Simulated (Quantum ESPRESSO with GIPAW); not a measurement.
**Solid-state NMR of CuI by GIPAW**

Aim: the magnetic shielding of every site in CuI.

Program: Quantum ESPRESSO with GIPAW 8.0dev (patched build). Level of theory: DFT, PBEsol, plane-wave PAW (pslibrary 1.0.0 recipes), scalar-relativistic, GIPAW; a patched development version of the program. Results are calculated unless marked as measured.

## Step 1: The starting structure

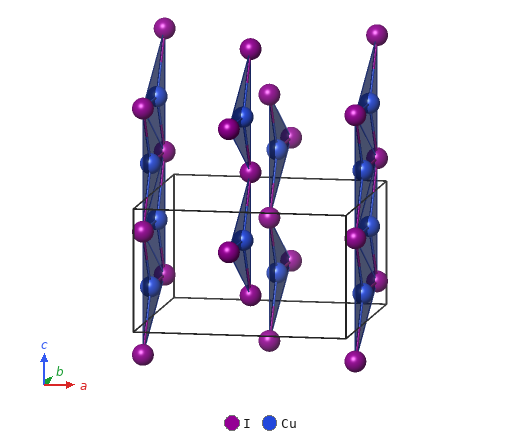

Start, viewed slightly off an axis; iodine purple, copper blue. 1×1×2 cells are drawn. This picture shows the conventional cell, with its axes. Some periodic images of atoms are drawn too.

The cell is a computed entry of the Materials Project; it need not be the form that is stable at ambient conditions.

This structure had its atoms relaxed beforehand (DFT, PBEsol, plane-wave PAW (pslibrary 1.0.0 recipes), Quantum ESPRESSO with GIPAW), starting from the database entry, since shieldings follow bond lengths closely.

## Step 2: Self-consistent run

First the ground state. The response equations take the occupied wavefunctions as exact, so conv_thr is set much tighter than for an energy. No empty states are asked for: the response is solved without them. The mesh has a spacing of 0.15 Å⁻¹ at most. The PAW files were made with ld1.x from the pslibrary 1.0.0 recipes, with GIPAW reconstruction switched on.

scf.in

```
&control
  calculation = 'scf'
  prefix = 'x'
  outdir = './tmp/'
  pseudo_dir = './'
/
&system
  ibrav = 0
  nat = 4
  ntyp = 2
  ecutwfc = 55
  ecutrho = 330
  nbnd = 18
/
&electrons
  conv_thr = 1.0d-10
  mixing_beta = 0.7
  electron_maxstep = 100
/
ATOMIC_SPECIES
  I 126.904 I.pbesol-n-kjpaw_psl.1.0.0-gipaw.UPF
  Cu 63.546 Cu.pbesol-dn-kjpaw_psl.1.0.0-gipaw.UPF
CELL_PARAMETERS angstrom
  3.73316759 -3.71108637 0.00000000
  3.73316759 3.71108637 0.00000000
  0.00000000 0.00000000 4.30699767
ATOMIC_POSITIONS crystal
  I 0.23201142 0.76798858 0.25000000
  I 0.76798858 0.23201142 0.75000000
  Cu 0.58010436 0.41989564 0.25000000
  Cu 0.41989564 0.58010436 0.75000000
K_POINTS automatic
  8 8 10 0 0 0
```

Command:

```bash
$ mpirun -np 4 pw.x -nk 4 -in scf.in > scf.out
```

The log of the run:

```text
[...]
as large as its charge; the limit is 4.5
     Functions over the limit replaced by smooth ones with the moment of the charge, as mend_augmentation asks: 1
     This moves results (see INPUT_PW). Waves and levels in the save fit builds from 8.0dev_s219 on
     using ibrav=0 with symmetry is DISCOURAGED, use correct ibrav instead

     bravais-lattice index     =            0
     lattice parameter (alat)  =       9.9473  a.u.
     unit-cell volume          =     805.3409 (a.u.)^3
     number of atoms/cell      =            4
     number of atomic types    =            2
     number of electrons       =        36.00
     number of Kohn-Sham states=           18
     kinetic-energy cutoff     =      55.0000  Ry
     charge density cutoff     =     330.0000  Ry
     scf convergence threshold =      1.0E-10
     mixing beta               =       0.7000
     number of iterations used =            8  plain     mixing
     Exchange-correlation= SLA-PW-PSX-PSC
                           (   1   4  10   8   0   0   0)
[...]
I                 7.00   126.90400     I ( 1.00)
     Cu               11.00    63.54600     Cu( 1.00)

      8 Sym. Ops., with inversion, found ( 4 have fractional translation)
[...]
number of k points=   126

     Number of k-points >= 100: set verbosity='high' to print them.

     Dense  grid:    81515 G-vectors     FFT dimensions: (  60,  60,  48)

     Smooth grid:    44335 G-vectors     FFT dimensions: (  48,  48,  40)

     Initial potential from superposition of free atoms

     starting charge      35.9994, renormalised to      36.0000
     Starting wfcs are   26 randomized atomic wfcs

     Self-consistent Calculation

     iteration #  1     ecut=    55.00 Ry     beta= 0.70
     Davidson diagonalization with overlap
     ethr =  1.00E-02,  avg # of iterations =  2.0

     Threshold (ethr) on eigenvalues was too large:
     Diagonalizing with lowered threshold

     Davidson diagonalization with overlap
     ethr =  1.43E-04,  avg # of iterations =  3.5

     total energy              =   -1166.66647942 Ry
     estimated scf accuracy    <       0.04223169 Ry

     iteration #  2     ecut=    55.00 Ry     beta= 0.70
     Davidson diagonalization with overlap
     ethr =  1.17E-04,  avg # of iterations =  4.9

     total energy              =   -1166.65725567 Ry
     estimated scf accuracy    <       0.16611422 Ry

     iteration #  3     ecut=    55.00 Ry     beta= 0.70
[...]
total energy              =   -1166.68527888 Ry
     estimated scf accuracy    <       0.00222740 Ry

[...]
total energy              =   -1166.68703503 Ry
[...]
iteration # 10     ecut=    55.00 Ry     beta= 0.70
     Davidson diagonalization with overlap
     ethr =  1.25E-11,  avg # of iterations =  5.5

     total energy              =   -1166.68703504 Ry
     estimated scf accuracy    <          3.5E-09 Ry

     iteration # 11     ecut=    55.00 Ry     beta= 0.70
     Davidson diagonalization with overlap
     ethr =  9.73E-12,  avg # of iterations =  2.1

     End of self-consistent calculation
     [one-electron energies left out]

!    total energy              =   -1166.68703504 Ry
     total all-electron energy =    -35068.564690 Ry
     estimated scf accuracy    <          3.6E-11 Ry

     The total energy is the sum of the following terms:
     one-electron contribution =    -178.57638064 Ry
     hartree contribution      =     123.78691983 Ry
     xc contribution           =    -119.71181399 Ry
     ewald contribution        =    -135.95097781 Ry
     one-center paw contrib.   =    -856.23478243 Ry

     convergence has been achieved in  11 iterations
[...]
JOB DONE.
```

It took 95 s on 4 MPI ranks of Arm Neoverse V1, shared host; peak memory 0.84 GiB.

It converged in 11 cycles to an estimated accuracy of 4e-11 Ry, on 126 irreducible k-points.

## Step 3: Magnetic response

The job finds the current that a weak uniform field induces (applied as a long wave, q_gipaw) and the field that this current makes at each nucleus. On atoms with p or d valence electrons much of the paramagnetic part arises close to the nucleus, where the PAW partial waves rebuild the true states. pawproj makes the reconstruction use the PAW data sets' own projectors.

nmr.in

```
&inputgipaw
  job = 'nmr'
  prefix = 'x'
  tmp_dir = './tmp/'
  restart_mode = 'from_scratch'
  verbosity = 'low'
  q_gipaw = 0.01
  spline_ps = .true.
  conv_threshold = 1.0d-11
  use_nmr_macroscopic_shape = .false.
  pawproj(1) = .true.
  pawproj(2) = .true.
/
```

Command:

```bash
$ mpirun -np 4 gipaw.x -in nmr.in > nmr.out
```

The log of the run:

```text
[banner, memory and clock lines left out]
[a note of our patched build left out]

     Parallelizing q-star over 1 images

     IMPORTANT: XC functional enforced from input :
     Exchange-correlation= PBESOL
                           (   1   4  10   8   0   0   0)
     Any further DFT definition will be discarded
     Please, verify this is what you really want

     In I.pbesol-n-kjpaw_psl.1.0.0-gipaw.UPF the largest augmentation function (projectors 1 and 4, L = 1) is 6.5 times
     as large as its charge; the limit is 4.5
     Functions over the limit replaced by smooth ones with the moment of the charge, as in the saved run: 1

[...]
alpha_pv=     27.9088 eV

     spline_ps is .false., expect some extrapolation errors

     q-space interpolation up to    66.00 Rydberg

     GIPAW job: nmr
     NMR macroscopic correction: no
[...]
Computing the magnetic susceptibility     isolve=0    ethr=  0.1000E-10
     Starting from scratch
     k-point #    1 of   126      pool #  1    cpu time:       1.3
[...]
End of magnetic susceptibility calculation

     f-sum rule (1st term):
           -25.4428         -0.0000          0.0000
             0.0000        -25.4769          0.0000
             0.0000          0.0000        -25.4916

     f-sum rule (2nd term):
            -0.0651          0.0000          0.0000
             0.0000         -0.0310          0.0000
             0.0000          0.0000         -0.0254

     f-sum rule (should be   -25.5080):
           -25.5079         -0.0000          0.0000
             0.0000        -25.5080          0.0000
             0.0000          0.0000        -25.5171

[... susceptibilities left out ...]
     Contributions to the NMR chemical shifts: -------------------------------

     Macroscopic shape contribution in ppm:                    0.00
             0.0000          0.0000          0.0000
             0.0000          0.0000          0.0000
             0.0000          0.0000          0.0000

     Core contribution in ppm:

     Atom  1  I   pos: (  0.709201  0.377867  0.204553)  core sigma:        5695.55
     Atom  2  I   pos: (  0.709201 -0.377867  0.613660)  core sigma:        5695.55
     Atom  3  Cu  pos: (  0.709201 -0.112948  0.204553)  core sigma:        2187.60
     Atom  4  Cu  pos: (  0.709201  0.112948  0.613660)  core sigma:        2187.60

     Bare contribution in ppm:

     Atom  1  I   pos: (  0.709201  0.377867  0.204553)  bare sigma:          47.39
[...]
Atom  2  I   pos: (  0.709201 -0.377867  0.613660)  bare sigma:          47.39
[...]
Atom  3  Cu  pos: (  0.709201 -0.112948  0.204553)  bare sigma:           2.20
[...]
Atom  4  Cu  pos: (  0.709201  0.112948  0.613660)  bare sigma:           2.20
[...]
Diamagnetic contribution in ppm:

     Atom  1  I   pos: (  0.709201  0.377867  0.204553)  dia sigma:          -1.88
[...]
Atom  2  I   pos: (  0.709201 -0.377867  0.613660)  dia sigma:          -1.88
[...]
Atom  3  Cu  pos: (  0.709201 -0.112948  0.204553)  dia sigma:         188.15
[...]
Atom  4  Cu  pos: (  0.709201  0.112948  0.613660)  dia sigma:         188.15
[...]
Paramagnetic contribution in ppm:

     Atom  1  I   pos: (  0.709201  0.377867  0.204553)  para sigma:       -2185.45
[...]
Atom  2  I   pos: (  0.709201 -0.377867  0.613660)  para sigma:       -2185.45
[...]
Atom  3  Cu  pos: (  0.709201 -0.112948  0.204553)  para sigma:         635.01
[...]
Atom  4  Cu  pos: (  0.709201  0.112948  0.613660)  para sigma:         635.01
[...]
Paramagnetic US occ-occ contribution in ppm:

     Atom  1  I   pos: (  0.709201  0.377867  0.204553)  para_oo sigma:           8.29
[...]
Atom  2  I   pos: (  0.709201 -0.377867  0.613660)  para_oo sigma:           8.29
[...]
Atom  3  Cu  pos: (  0.709201 -0.112948  0.204553)  para_oo sigma:           2.29
[...]
Atom  4  Cu  pos: (  0.709201  0.112948  0.613660)  para_oo sigma:           2.29
[...]
Paramagnetic US L_R Q_R contribution in ppm:

     Atom  1  I   pos: (  0.709201  0.377867  0.204553)  para_lq sigma:        1107.00
[...]
Atom  2  I   pos: (  0.709201 -0.377867  0.613660)  para_lq sigma:        1107.00
[...]
Atom  3  Cu  pos: (  0.709201 -0.112948  0.204553)  para_lq sigma:       -2762.94
[...]
Atom  4  Cu  pos: (  0.709201  0.112948  0.613660)  para_lq sigma:       -2762.94
[...]
Total NMR chemical shifts in ppm: ---------------------------------------
     (adopting the Simpson convention for anisotropy and asymmetry)-----------

     Atom  1  I   pos: (  0.709201  0.377867  0.204553)  Total sigma:        4670.89
          6155.8063          0.0000         -0.0000
             0.0000       4029.1614          0.0000
             0.0000          0.0000       3827.7021

     I       1    anisotropy:   2227.37    eta:    0.1357
[...]
Atom  2  I   pos: (  0.709201 -0.377867  0.613660)  Total sigma:        4670.89
[... its tensor is left out ...]
     Atom  3  Cu  pos: (  0.709201 -0.112948  0.204553)  Total sigma:         252.31
         -1460.8525         -0.0000          0.0000
            -0.0000       1168.8769         -0.0000
             0.0000         -0.0000       1048.9038

     Cu      3    anisotropy:  -2569.74    eta:    0.0700
[...]
Atom  4  Cu  pos: (  0.709201  0.112948  0.613660)  Total sigma:         252.31
[... its tensor is left out ...]
```

Run time: 23 min. Hardware: 4 MPI ranks; peak memory 0.43 GiB; 1.6 h of CPU time.

The f-sum rule is met to 0.0091 of 25.5 (0.04 %). Converged shieldings require that this miss be small, but a small miss does not prove them. This build smooths some augmentation functions of the files as it reads them, which, it says, moves results; by how much was not measured here.

From the symmetric part of each tensor, with principal values σ11 ≤ σ22 ≤ σ33: σ_iso is their mean, the span is σ33 − σ11 and the skew 3(σ_iso − σ22)/span. (gipaw.x prints an anisotropy in another convention.)

```csv
site,atom no.,atoms in cell,σ_iso (ppm),span (ppm),skew
I,1,2,4671,2328,0.83
Cu,3,2,252,2630,-0.91
```

The macroscopic shape term is switched off. For a spherical sample the valence susceptibility of this run would add about 9 ppm to every site, a rough estimate, since the susceptibility converges slowly and lacks part of the PAW terms. Differences within the crystal don't depend on it, but shieldings of different compounds can't be compared to better than a few ppm without it.

In this run the largest span is that of Cu (site symmetry m2m), with principal values -1461, 1049 and 1169 ppm.

127I and 63Cu also have a quadrupolar coupling here. It is not given: on PAW files the efg job of this gipaw.x leaves out the augmentation charge of neighbouring atoms and can miss by tens of per cent.

## Step 4: NMR parameters by site

Covalently bonded atoms count as neighbours within 1.18 times the sum of their radii. Otherwise a cation's neighbours lie within 1.2 times its shortest bond (1.3 for large cations, each anion's radius taken off where they differ), and an anion's are the cations that count it.

```csv
site,atom no.,atoms in cell,surroundings,bonds (Å),σ_iso (ppm)
I,1,2,bound to Cu3,2.57 to 2.58,4671
Cu,3,2,CuI3,2.57 to 2.58,252
```

## Step 5: Results

| Property | Result |
| --- | --- |
| 127I shielding without shape term | 4671 ppm |
| 63Cu shielding without shape term | 252 ppm |

127I has one site (bound to Cu3), with isotropic shielding 4671 ppm (shape term left out). A shift needs a reference, δ = σ_ref − σ, fixed on measured compounds; for 127I of this kind at this level too few were at hand, or they scattered too widely about a line, so none is given. No sound run at another cutoff or mesh is at hand, so convergence rests on the f-sum rule and on experience with these files. Spin-orbit coupling is missing, which matters for I. The scalar-relativistic files are used with non-relativistic response operators, which weighs most on the heavy atoms' own shieldings. This build of gipaw.x prints that it is not audited and that its numbers are no references by themselves. It also reports spline_ps as false although the input sets it; why was not traced. 1 further run of this session failed or came with warnings and is not shown (1 cut off at the time limit).

[Banner, clock, file and message-heading lines were taken out of the pw.x and gipaw.x logs.]

[Logs are printed without paths, hosts, clocks, repeated set-up lines and the standing remarks that a program may print on its own settings, such as how far it seeks lower states.]

[Hosts, paths, dates, database ids (printed as entryN), source tags and the programs' standing remarks are cut or masked in the printed files.]

[Where no reference line passes its bar on scatter, no shift is given, so a measured shift of this compound may stand uncompared.]
